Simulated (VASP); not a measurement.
# A VASP study of PbS (Galena) (r2SCAN + rVV10): structure first, properties next, part 3 of 5

Aim: relax PbS (Galena) with r2SCAN + rVV10, compute its properties on that cell and hold them against experiment. The start is a cell from a database of measured crystal structures.

VASP 6.6.1; r2SCAN with rVV10; plane waves and PAW (Pb_d, S).

So far, gap on the k-mesh (eV): step 2 (full relaxation (r2SCAN + rVV10)) 1.12.

The database entry behind the starting cell differs from later determinations by our own check (about 0.1 % short), so it need not match the best structure at ambient conditions.

**5. Total and projected DOS (r2SCAN + rVV10)**

A density of states needs more k-points than a total energy; ISMEAR = -5 takes tetrahedra, and LORBIT projects the states on the PAW spheres. The mesh is finer than in the run before.

INCAR reads:

```
SYSTEM = PbS
PREC = Accurate
ENCUT = 400
EDIFF = 1E-06
NELM = 100
ISMEAR = -5
SIGMA = 0.05
LREAL = .FALSE.
ALGO = Normal
METAGGA = R2SCAN
LUSE_VDW = .TRUE.
IVDW_NL = 2
BPARAM = 11.95
CPARAM = 0.0093
LASPH = .TRUE.
NBANDS = 22
LORBIT = 11
LWAVE = .FALSE.
LCHARG = .FALSE.
KPAR = 2
NEDOS = 2001
```

POSCAR reads:

```
PbS
1.0
    0.0000000000      2.9719369847      2.9719369847
    2.9719369847      0.0000000000      2.9719369847
    2.9719369847      2.9719369847      0.0000000000
Pb S
1 1
Direct
    0.0000000000      0.0000000000      0.0000000000
    0.5000000000      0.5000000000      0.5000000000
```

KPOINTS reads:

```
Automatic mesh
0
Gamma
10 10 10
0 0 0
```

PAW data sets: Pb_d and S (PBE family, release 64).

Command:

```console
> mpirun -np 2 vasp_std
```

Log:

```text
[... set-up lines as in an earlier step ...]
 entering main loop
       N       E                     dE             d eps       ncg     rms          rms(c)
Total rVV10 correction in eV:      0.4760267    21.8498791
Total rVV10 correction in eV:      0.4760267    21.8498791
DAV:   1     0.102533409881E+03    0.10253E+03   -0.80161E+03  2124   0.802E+02
DAV:   2    -0.578382487391E+02   -0.16037E+03   -0.15169E+03  2230   0.263E+02
DAV:   3    -0.698750598139E+02   -0.12037E+02   -0.11943E+02  2548   0.761E+01
DAV:   4    -0.701769471090E+02   -0.30189E+00   -0.30165E+00  2534   0.125E+01
DAV:   5    -0.701887715907E+02   -0.11824E-01   -0.11824E-01  2914   0.244E+00    0.462E+00
Total rVV10 correction in eV:      0.4867056    21.8498784
Total rVV10 correction in eV:      0.4867056    21.8498784
DAV:   6    -0.650971126851E+02    0.50917E+01   -0.17420E+00  2484   0.193E+01    0.347E+00
Total rVV10 correction in eV:      0.4951352    21.8498783
Total rVV10 correction in eV:      0.4951352    21.8498783
DAV:   7    -0.650917549004E+02    0.53578E-02   -0.27688E-01  2514   0.345E+00    0.241E+00
Total rVV10 correction in eV:      0.4982076    21.8498784
Total rVV10 correction in eV:      0.4982076    21.8498784
DAV:   8    -0.651024696795E+02   -0.10715E-01   -0.14743E-02  2464   0.127E+00    0.104E+00
Total rVV10 correction in eV:      0.5021845    21.8498784
Total rVV10 correction in eV:      0.5021845    21.8498784
DAV:   9    -0.651059584429E+02   -0.34888E-02   -0.64587E-03  2368   0.725E-01    0.257E-01
Total rVV10 correction in eV:      0.5016722    21.8498784
Total rVV10 correction in eV:      0.5016722    21.8498784
DAV:  10    -0.651058240383E+02    0.13440E-03   -0.43799E-04  2880   0.264E-01    0.557E-02
Total rVV10 correction in eV:      0.5020428    21.8498784
Total rVV10 correction in eV:      0.5020428    21.8498784
DAV:  11    -0.651059935090E+02   -0.16947E-03   -0.48940E-04  2652   0.186E-01    0.477E-02
Total rVV10 correction in eV:      0.5021750    21.8498784
Total rVV10 correction in eV:      0.5021750    21.8498784
DAV:  12    -0.651059513155E+02    0.42193E-04   -0.97781E-05  2768   0.116E-01    0.172E-02
Total rVV10 correction in eV:      0.5022053    21.8498784
Total rVV10 correction in eV:      0.5022053    21.8498784
DAV:  13    -0.651059512066E+02    0.10898E-06   -0.71060E-06  2944   0.227E-02
Total rVV10 correction in eV:      0.5022261    21.8498784
Total rVV10 correction in eV:      0.5022261    21.8498784
Total rVV10 correction in eV:      0.5022173    21.8498784
Total rVV10 correction in eV:      0.5022173    21.8498784
   1 F= -.65105951E+02 E0= -.65105951E+02  d E =0.000000E+00
```

Elapsed: 2 min, on 2 MPI ranks of AMD EPYC 7R43, shared host; peak memory 0.49 GiB; 3.9 min of CPU time.

From OUTCAR (step 5):

```text
   k-points           NKPTS =     47   k-points in BZ     NKDIM =     47   number of bands    NBANDS=     22

   NELECT =      20.0000    total number of electrons

 E-fermi :   5.6115

 k-point     1 :       0.0000    0.0000    0.0000
  band No.  band energies     occupation
    ...
      6      -8.5597      2.00000
      7      -0.5052      2.00000
      8       3.3024      2.00000
      9       3.3024      2.00000
     10       3.3024      2.00000
     11      11.1370      0.00000
     12      11.1370      0.00000
     13      11.1370      0.00000
     14      12.7154      0.00000
     15      12.7154      0.00000
    ...

  Total        0.0147370      0.0147370      0.0147370      0.0000000      0.0000000     -0.0000000
  in kB        0.4497499      0.4497499      0.4497499      0.0000000      0.0000000     -0.0000000
  external PRESSURE =       0.4497499 kB  Pullay stress =       0.0000000 kB

 POSITION                                       TOTAL-FORCE (eV/Angst)
 -----------------------------------------------------------------------------------
      0.00000      0.00000      0.00000        -0.000000      0.000000     -0.000000
      2.97194      2.97194      2.97194         0.000000      0.000000      0.000000
 -----------------------------------------------------------------------------------
    total drift:                                0.000000      0.000000      0.000000

  FREE ENERGIE OF THE ION-ELECTRON SYSTEM (eV)
  ---------------------------------------------------
  free  energy   TOTEN  =       -65.1059512066 eV

  energy  without entropy=      -65.1059512066  energy(sigma->0) =      -65.10595121

[... 6 parts as in an earlier step ...]

[... 10 further parts left out ...]
```

This step gave:

| Property | Result |
| --- | --- |
| irreducible k-points | 47 |
| free energy (TOTEN) | -65.1060 eV |
| Fermi energy | 5.612 eV |
| pressure | 0.04497 GPa |
| valence top at k | 0.5, 0, 0 |
| conduction bottom at k | 0.5, 0, 0 |
| least direct gap at k | 0.5, 0, 0 |
| gap on the k-mesh | 0.5993 eV |
| least direct gap on the k-mesh | 0.5993 eV |

The density of states has structure finer than the step of the table below, so its rows give means over 2 eV, whole bins alone (the curve runs from -12.0 to 8.50 eV). Peaks (eV: height): total -8.4: 2.03, -2.3: 2.30, -1.2: 1.74, 4.4: 3.27; S p -2.3: 0.997, -1.3: 0.709, 4.4: 0.595; Pb p -3.5: 0.196, 4.4: 0.828; Pb s -8.4: 1.16, -1.0: 0.235; S s -7.7: 0.0968, -1.0: 0.0143, 1.9: 0.0661.

States under -12.0 eV and over 8.5 eV are left out. The density of states by energy, zero at the valence-band top; means over each step; values in states/eV/cell:

| energy (eV) | total | S p | Pb p | Pb s | S s |
| --- | --- | --- | --- | --- | --- |
| -10 | 0.00360 | 2.6e-4 | 2.7e-6 | 0.00195 | 3.5e-5 |
| -8 | 0.963 | 0.0512 | 0.00271 | 0.541 | 0.0549 |
| -6 | 0.0585 | 0.00818 | 0.00378 | 0.0162 | 0.00670 |
| -4 | 1.14 | 0.375 | 0.123 | 0.0142 | 0.00371 |
| -2 | 1.61 | 0.659 | 0.0929 | 0.0938 | 0.00818 |
| 0 | 0.220 | 0.0820 | 0.0104 | 0.0379 | 0.00264 |
| 2 | 0.913 | 0.0689 | 0.308 | 0.00762 | 0.0422 |
| 4 | 1.81 | 0.298 | 0.519 | 0.0134 | 0.00984 |
| 6 | 0.650 | 0.0984 | 0.154 | 0.00274 | 0.00216 |

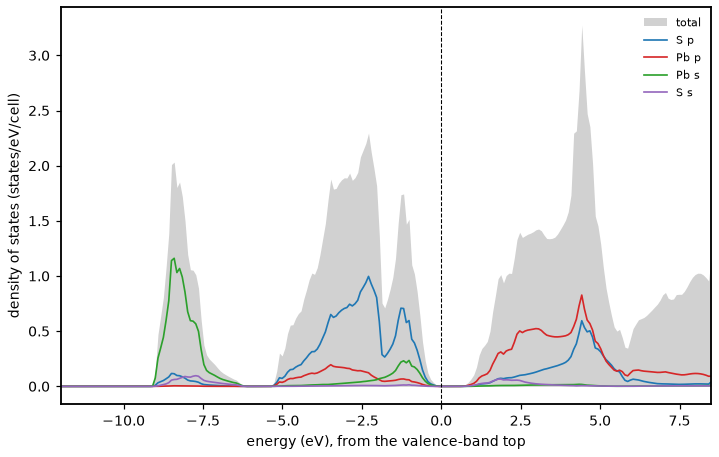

Density of states, plotted against energy.

The gap on this mesh is 0.60 eV. In the top eV of the valence band the largest shares in the PAW spheres are S p 38 % and Pb s 18 %; in the lowest eV of the conduction band, Pb p 28 %, S s 8 % and S p 7 %. The rest lies in smaller channels or between the spheres.

**6. Volume scan with r2SCAN + rVV10**

An equation of state needs energies on both sides of the minimum, all on one mesh and cutoff.

INCAR: that of step 5 with these lines changed.

```diff
@@ -5,3 +5,3 @@
 NELM = 100
-ISMEAR = -5
+ISMEAR = 0
 SIGMA = 0.05
@@ -15,3 +15,3 @@
 LASPH = .TRUE.
-NBANDS = 22
+NBANDS = 16
 LORBIT = 11
@@ -20,2 +20,2 @@
 KPAR = 2
-NEDOS = 2001
+ISIF = 2
```

POSCAR reads:

```
PbS
1.0
    0.0000000000      2.9112681862      2.9112681862
    2.9112681862      0.0000000000      2.9112681862
    2.9112681862      2.9112681862      0.0000000000
Pb S
1 1
Direct
    0.0000000000      0.0000000000      0.0000000000
    0.5000000000      0.5000000000      0.5000000000
```

KPOINTS reads:

```
Automatic mesh
0
Gamma
7 7 7
0 0 0
```

Command:

```console
> mpirun -np 2 vasp_std
```

Log:

```text
[... set-up lines as in an earlier step ...]
 entering main loop
       N       E                     dE             d eps       ncg     rms          rms(c)
Total rVV10 correction in eV:      0.4579313    21.8498792
Total rVV10 correction in eV:      0.4579313    21.8498792
DAV:   1     0.901496213449E+02    0.90150E+02   -0.85372E+03   640   0.111E+03
DAV:   2    -0.604124114471E+02   -0.15056E+03   -0.14596E+03   752   0.313E+02
DAV:   3    -0.698985077584E+02   -0.94861E+01   -0.94635E+01   792   0.846E+01
DAV:   4    -0.700923274669E+02   -0.19382E+00   -0.19377E+00   832   0.143E+01
DAV:   5    -0.701012212011E+02   -0.88937E-02   -0.88932E-02   904   0.263E+00    0.528E+00
Total rVV10 correction in eV:      0.4682516    21.8498799
Total rVV10 correction in eV:      0.4682516    21.8498799
DAV:   6    -0.650678391427E+02    0.50334E+01   -0.21293E+00   800   0.269E+01    0.400E+00
Total rVV10 correction in eV:      0.4772980    21.8498799
Total rVV10 correction in eV:      0.4772980    21.8498799
DAV:   7    -0.650541405918E+02    0.13699E-01   -0.27734E-01   800   0.453E+00    0.251E+00
Total rVV10 correction in eV:      0.4809446    21.8498799
Total rVV10 correction in eV:      0.4809446    21.8498799
DAV:   8    -0.650636178595E+02   -0.94773E-02   -0.15618E-02   872   0.178E+00    0.955E-01
Total rVV10 correction in eV:      0.4842543    21.8498799
Total rVV10 correction in eV:      0.4842543    21.8498799
DAV:   9    -0.650661629996E+02   -0.25451E-02   -0.42874E-03   752   0.779E-01    0.202E-01
Total rVV10 correction in eV:      0.4837857    21.8498799
Total rVV10 correction in eV:      0.4837857    21.8498799
DAV:  10    -0.650661097871E+02    0.53213E-04   -0.71821E-04   880   0.473E-01    0.835E-02
Total rVV10 correction in eV:      0.4843091    21.8498799
Total rVV10 correction in eV:      0.4843091    21.8498799
DAV:  11    -0.650662041740E+02   -0.94387E-04   -0.16135E-04   776   0.110E-01    0.272E-02
Total rVV10 correction in eV:      0.4844215    21.8498799
Total rVV10 correction in eV:      0.4844215    21.8498799
DAV:  12    -0.650661897660E+02    0.14408E-04   -0.45203E-05   824   0.109E-01    0.120E-02
Total rVV10 correction in eV:      0.4844540    21.8498799
Total rVV10 correction in eV:      0.4844540    21.8498799
DAV:  13    -0.650661900843E+02   -0.31834E-06   -0.54013E-06   848   0.223E-02
Total rVV10 correction in eV:      0.4844428    21.8498799
Total rVV10 correction in eV:      0.4844428    21.8498799
Total rVV10 correction in eV:      0.4844479    21.8498799
Total rVV10 correction in eV:      0.4844479    21.8498799
   1 F= -.65066190E+02 E0= -.65066190E+02  d E =-.922776E-15
```

Run time: 57 s. Hardware: 2 MPI ranks; peak memory 0.44 GiB; 1.9 min of CPU time.

From OUTCAR (step 6):

```text
   ENCUT  =  400.0 eV  29.40 Ry    5.42 a.u.   6.71  6.71  6.71*2*pi/ulx,y,z

   NELECT =      20.0000    total number of electrons

 E-fermi :   6.5160

 k-point     1 :       0.0000    0.0000    0.0000
  band No.  band energies     occupation
    ...
      6      -8.3151      2.00000
      7       0.4716      2.00000
      8       3.8133      2.00000
      9       3.8133      2.00000
     10       3.8133      2.00000
     11      12.1739      0.00000
     12      12.1739      0.00000
     13      12.1739      0.00000
     14      13.3973      0.00000
     15      13.3973      0.00000
    ...

  Total        1.3084996      1.3084996      1.3084996     -0.0000000      0.0000000      0.0000000
  in kB       42.4822528     42.4822528     42.4822528     -0.0000000      0.0000000      0.0000000
  external PRESSURE =      42.4822528 kB  Pullay stress =       0.0000000 kB

 POSITION                                       TOTAL-FORCE (eV/Angst)
 -----------------------------------------------------------------------------------
      0.00000      0.00000      0.00000         0.000000     -0.000000      0.000000
      2.91127      2.91127      2.91127        -0.000000      0.000000     -0.000000
 -----------------------------------------------------------------------------------
    total drift:                                0.000000      0.000000      0.000000

  FREE ENERGIE OF THE ION-ELECTRON SYSTEM (eV)
  ---------------------------------------------------
  free  energy   TOTEN  =       -65.0661900843 eV

  energy  without entropy=      -65.0661900843  energy(sigma->0) =      -65.06619008

[... 4 parts as in an earlier step ...]

[... 12 further parts left out ...]
```

The scan keeps the cell's shape and the fractional positions fixed.

This step gave:

| Property | Result |
| --- | --- |
| bands | 16 |
| irreducible k-points | 20 |
| free energy (TOTEN) | -65.0662 eV |
| Fermi energy | 6.516 eV |
| pressure | 4.248 GPa |
| valence top at k | 0.4286, 0, 0 |
| conduction bottom at k | 0.4286, 0, 0 |
| least direct gap at k | 0.4286, 0, 0 |
| gap on the k-mesh | 0.9986 eV |
| least direct gap on the k-mesh | 0.9986 eV |

The pressure here is 4.25 GPa.

**7. Volume scan with r2SCAN + rVV10 (run 2)**

INCAR is that of step 6.

POSCAR reads:

```
PbS
1.0
    0.0000000000      2.9317707503      2.9317707503
    2.9317707503      0.0000000000      2.9317707503
    2.9317707503      2.9317707503      0.0000000000
Pb S
1 1
Direct
    0.0000000000      0.0000000000      0.0000000000
    0.5000000000      0.5000000000      0.5000000000
```

KPOINTS is that of step 6.

Command:

```console
> mpirun -np 2 vasp_std
```

Log:

```text
[... set-up lines as in an earlier step ...]
 entering main loop
       N       E                     dE             d eps       ncg     rms          rms(c)
Total rVV10 correction in eV:      0.4640883    21.8498791
Total rVV10 correction in eV:      0.4640883    21.8498791
DAV:   1     0.842616116533E+02    0.84262E+02   -0.86415E+03   648   0.113E+03
DAV:   2    -0.608439739745E+02   -0.14511E+03   -0.14091E+03   728   0.305E+02
DAV:   3    -0.699377877766E+02   -0.90938E+01   -0.90709E+01   840   0.826E+01
DAV:   4    -0.701308865898E+02   -0.19310E+00   -0.19305E+00   832   0.141E+01
DAV:   5    -0.701399047707E+02   -0.90182E-02   -0.90180E-02   936   0.260E+00    0.505E+00
Total rVV10 correction in eV:      0.4745166    21.8498797
Total rVV10 correction in eV:      0.4745166    21.8498797
DAV:   6    -0.650883389636E+02    0.50516E+01   -0.21714E+00   784   0.268E+01    0.391E+00
Total rVV10 correction in eV:      0.4833497    21.8498797
Total rVV10 correction in eV:      0.4833497    21.8498797
DAV:   7    -0.650762583565E+02    0.12081E-01   -0.27896E-01   800   0.451E+00    0.245E+00
Total rVV10 correction in eV:      0.4868850    21.8498797
Total rVV10 correction in eV:      0.4868850    21.8498797
DAV:   8    -0.650865637498E+02   -0.10305E-01   -0.16262E-02   880   0.181E+00    0.920E-01
Total rVV10 correction in eV:      0.4902757    21.8498797
Total rVV10 correction in eV:      0.4902757    21.8498797
DAV:   9    -0.650893197999E+02   -0.27561E-02   -0.49086E-03   728   0.816E-01    0.208E-01
Total rVV10 correction in eV:      0.4898078    21.8498797
Total rVV10 correction in eV:      0.4898078    21.8498797
DAV:  10    -0.650892753057E+02    0.44494E-04   -0.76767E-04   896   0.481E-01    0.850E-02
Total rVV10 correction in eV:      0.4903279    21.8498797
Total rVV10 correction in eV:      0.4903279    21.8498797
DAV:  11    -0.650893834864E+02   -0.10818E-03   -0.18679E-04   768   0.113E-01    0.351E-02
Total rVV10 correction in eV:      0.4904821    21.8498797
Total rVV10 correction in eV:      0.4904821    21.8498797
DAV:  12    -0.650893641341E+02    0.19352E-04   -0.82841E-05   816   0.149E-01    0.157E-02
Total rVV10 correction in eV:      0.4905074    21.8498797
Total rVV10 correction in eV:      0.4905074    21.8498797
DAV:  13    -0.650893653560E+02   -0.12218E-05   -0.43622E-06   824   0.166E-02    0.359E-03
Total rVV10 correction in eV:      0.4904858    21.8498797
Total rVV10 correction in eV:      0.4904858    21.8498797
DAV:  14    -0.650893645864E+02    0.76960E-06   -0.14000E-06   464   0.178E-02
Total rVV10 correction in eV:      0.4904870    21.8498797
Total rVV10 correction in eV:      0.4904870    21.8498797
Total rVV10 correction in eV:      0.4904862    21.8498797
Total rVV10 correction in eV:      0.4904862    21.8498797
   1 F= -.65089365E+02 E0= -.65089365E+02  d E =-.716997E-19
```

Run time: 61 s. Hardware: 2 MPI ranks; peak memory 0.44 GiB.

OUTCAR, selected parts (step 7):

```text
   ENCUT  =  400.0 eV  29.40 Ry    5.42 a.u.   6.76  6.76  6.76*2*pi/ulx,y,z

   NELECT =      20.0000    total number of electrons

 E-fermi :   6.2550

 k-point     1 :       0.0000    0.0000    0.0000
  band No.  band energies     occupation
    ...
      6      -8.3995      2.00000
      7       0.1315      2.00000
      8       3.6351      2.00000
      9       3.6351      2.00000
     10       3.6351      2.00000
     11      11.8147      0.00000
     12      11.8148      0.00000
     13      11.8148      0.00000
     14      13.1608      0.00000
     15      13.1608      0.00000
    ...

  Total        0.8471722      0.8471722      0.8471722      0.0000000      0.0000000     -0.0000000
  in kB       26.9316055     26.9316055     26.9316055      0.0000000      0.0000000     -0.0000000
  external PRESSURE =      26.9316055 kB  Pullay stress =       0.0000000 kB

 POSITION                                       TOTAL-FORCE (eV/Angst)
 -----------------------------------------------------------------------------------
      0.00000      0.00000      0.00000        -0.000000      0.000000     -0.000000
      2.93177      2.93177      2.93177         0.000000     -0.000000      0.000000
 -----------------------------------------------------------------------------------
    total drift:                                0.000000      0.000000      0.000000

  FREE ENERGIE OF THE ION-ELECTRON SYSTEM (eV)
  ---------------------------------------------------
  free  energy   TOTEN  =       -65.0893645864 eV

  energy  without entropy=      -65.0893645864  energy(sigma->0) =      -65.08936459

[... 4 parts as in an earlier step ...]

[... 12 further parts left out ...]
```

Numbers from this step:

```yaml
scf_cycles: 14
free_energy_toten: -65.0894 eV
fermi_energy: 6.255 eV
pressure: 2.693 GPa
gap_on_the_k_mesh: 1.037 eV
least_direct_gap_on_the_k_mesh: 1.037 eV
```

The pressure falls from 4.25 to 2.69 GPa.

The run ends at a pressure of 2.69 GPa.

(Part 3 of 5 ends here.)

[Lines on the potential files, build, host, timing and source positions are cut from VASP's logs without a mark.]

[Logs are printed without paths, hosts, clocks, repeated set-up lines and the standing remarks that a program may print on its own settings, such as how far it seeks lower states.]

[Hosts, paths, dates, database ids (printed as entryN), source tags and the programs' standing remarks are cut or masked in the printed files.]

[A measured line is paired with the nearest computed mode of its activity, which favours agreement.]

[In band tables of VASP the shares of atoms and orbitals are scaled to a sum of 1 inside the atoms' spheres.]
